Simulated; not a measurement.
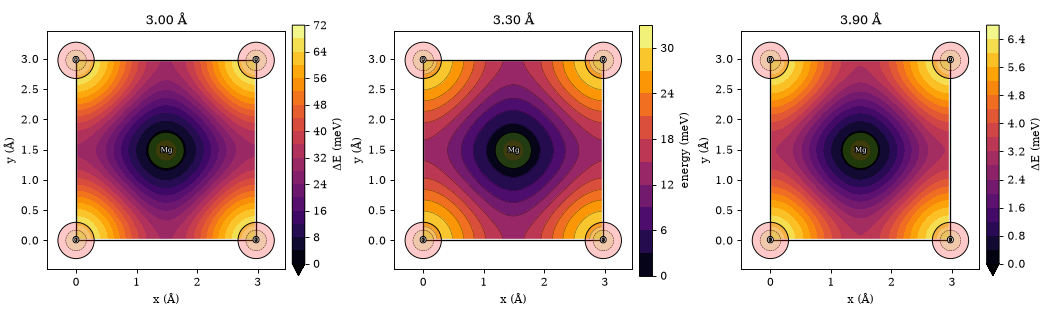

Three maps of one series, each from its own lowest grid point and on its own colour scale; the height changes from map to map. CO on a MgO(100) slab cut from the Fm-3m phase, its upper half relaxed before the scan (24 atoms of substrate and one adsorbate in a 2 × 2 cell). CO (O end down) is moved over the surface cell at a fixed height above a rigid substrate; the origin of the map has the adsorbate above O21. Places are given modulo a cell vector. The map is drawn in real space over the plane of the surface. The scan uses a 6 × 6 grid. Places are given in fractions of the 1 × 1 surface cell. Energies: meV, counted from the lowest grid point. At a fixed height the lowest place need not be the adsorption site. The calculation used an electronic-structure code, DFT PBE+D3(BJ), scalar-relativistic, plane waves, PAW. Settings: cutoff 420 eV, k-mesh 5×5×1, gaussian smearing 0.05 eV, no spin polarisation.

The picture shows filled contours, labelled circles for the atoms of the top layer and small ones for the second layer, the outline of one cell of the plane. Between grid points the surface is interpolated.

The span runs from the lowest to the highest grid point; passes are read from the interpolated surfaces.

| height | lowest grid point | span (meV) | easiest pass (meV) |
| --- | --- | --- | --- |
| 3.00 Å | the top site over a surface Mg atom | 70.5 | 31 |
| 3.30 Å | the top site over a surface Mg atom | 31.0 | 14 |
| 3.90 Å | the top site over a surface Mg atom | 6.6 | 3.2 |

Q: One more map of the series was computed, for the height 3.60 Å. What do you expect for it?

A: A straight line of ln(span) against the height through the 3 maps has the slope −2.6 per Å (a decay length of 0.38 Å) and gives 14.4 meV at 3.60 Å. The computed span is 14 meV, below the fit by 2 %. The lowest grid point is the top site over a surface Mg atom, as for 3.00 Å, 3.30 Å and 3.90 Å. The easiest pass out of the lowest well is about 6.7 meV.

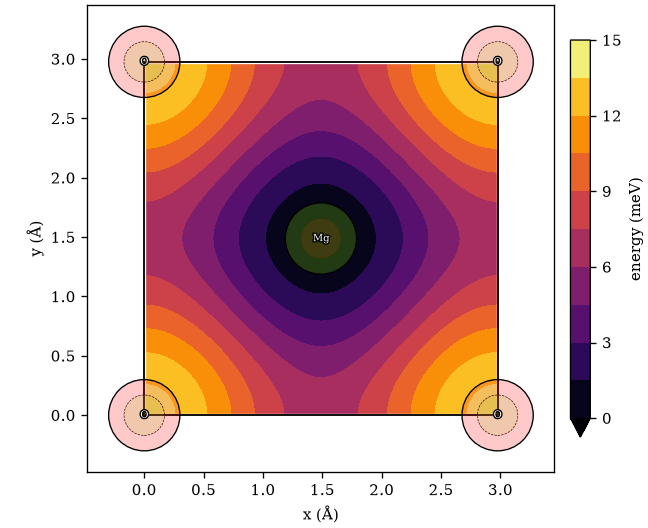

The map for 3.60 Å.

PAW datasets: the set soft_1.

Timing: 4 timed runs behind this (inputs of 26 atoms) needed 5.8 to 6.2 min of wall time each, on 4 threads of Arm Neoverse V2. Launch command: `dft run input.yaml --threads 4 --pin off --max-ram 12288MiB --backend cpu --events-out ev --progress --plain --runs-dir out`. The hosts were shared with other jobs. The program was a development build.
